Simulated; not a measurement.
**ZrS: density, localisation and related maps**

The calculation's input:

```
crystal:
  lattice:
    - [0.0, -2.5671447269, -2.5671447269]
    - [0.0, 2.5671447269, -2.5671447269]
    - [5.1342894538, 0.0, 0.0]
  atoms:
    - { symbol: Zr, position: [0.519437938, 0.480562062, 0.4803283393] }
    - { symbol: Zr, position: [-0.019437938, 0.019437938, 0.0196716607] }
    - { symbol: S, position: [0.4837472575, 0.5162527425, -0.0154828516] }
    - { symbol: S, position: [0.0162527425, -0.0162527425, 0.5154828516] }
basis:
  ecutwfc: 420
kpoints:
  mp_grid: { grid: [12, 12, 10] }
hamiltonian:
  xc: lda
  pseudopotentials: { kind: paw, paw: { folder: soft_1 } }
scf:
  occupations: { method: gaussian, width: 0.15 }
output:
  forces: true
  stress: true
  eigenvalues: true
  write_density: true
  write_potential: true
  elf: true
  volumetric_format: npy
```

Command:

```sh
dft run input.yaml --threads 2 --pin off --max-ram 4096MiB --backend cpu --events-out ev --progress --plain --runs-dir out
```

Below, planes, directions and counts refer to the conventional cell (a = 5.13 Å, b = 5.13 Å, c = 5.13 Å, α = 90.00°, β = 90.00°, γ = 90.00°).

Space group C2/m; a point of a scan over the structure, not its minimum; not relaxed (largest force 0.4 eV/Å); PAW files of the earlier set (soft_1).

Level of theory: DFT LDA, scalar-relativistic, plane waves, PAW.

The density is the valence pseudo-density of a PAW calculation; it isn't the true density close to the nuclei.

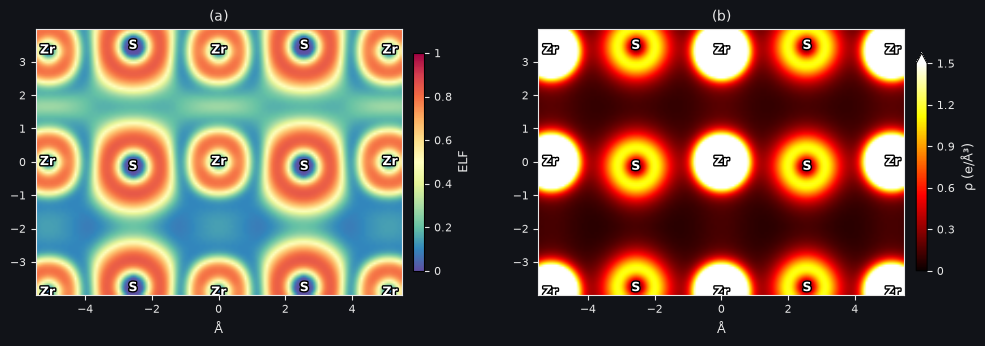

Figure 1. (a) ELF; (b) valence pseudo-density on the (101) plane of the conventional cell.

> Read the bonding off the picture.

The section cuts through Zr and S sites. Zr–S (2.57 Å): the density is about 0.37 e/Å³ at the midpoint; the ELF peaks at about 0.85 in the valence shell of S, 0.8 Å from its nucleus, and is about 0.25 at the midpoint; no shared electron pair shows on this line. Between the atoms the lowest density in this plane is 0.07 e/Å³. The features right at Zr lie inside the PAW spheres, where the map follows smoothed inner orbitals and isn't to be read closely.

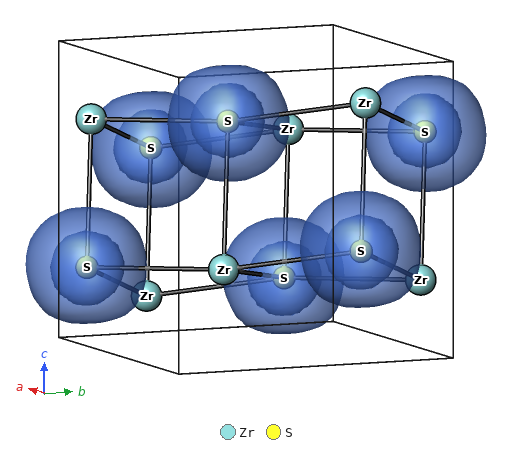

Figure 2. Isosurface of the ELF at 0.75 (blue), seen at an oblique angle. Only the valence region is drawn (cores and ρ < 0.01 e/Å³ removed). Sticks mark near contacts.

> What do the ELF domains correspond to?

The ELF exceeds this value in four regions wrapped around S (the valence shell of each), counted in one cell of 8 atoms. Regions shared between cells count once.


Zr–S (2.55 Å): the ELF peaks at about 0.80 in the valence shell of S, 0.8 Å from its nucleus, and is about 0.25 at the midpoint: no shared electron pair shows on this line. Zr–S (2.60 Å): the ELF peaks at about 0.85 in the valence shell of S, 0.8 Å from its nucleus, and is about 0.25 at the midpoint: no localised pair shows between them.

> Does the calculation make it a metal, or give it a gap?

It is metallic or semimetallic at this level of theory: no gap opens.

Time and hardware: the LDA single point behind this (4 atoms in its input) took 53 s on 2 threads of Arm Neoverse N1, with a peak memory of 0.69 GiB. The host was shared, so the time is rough. The program was a development build.
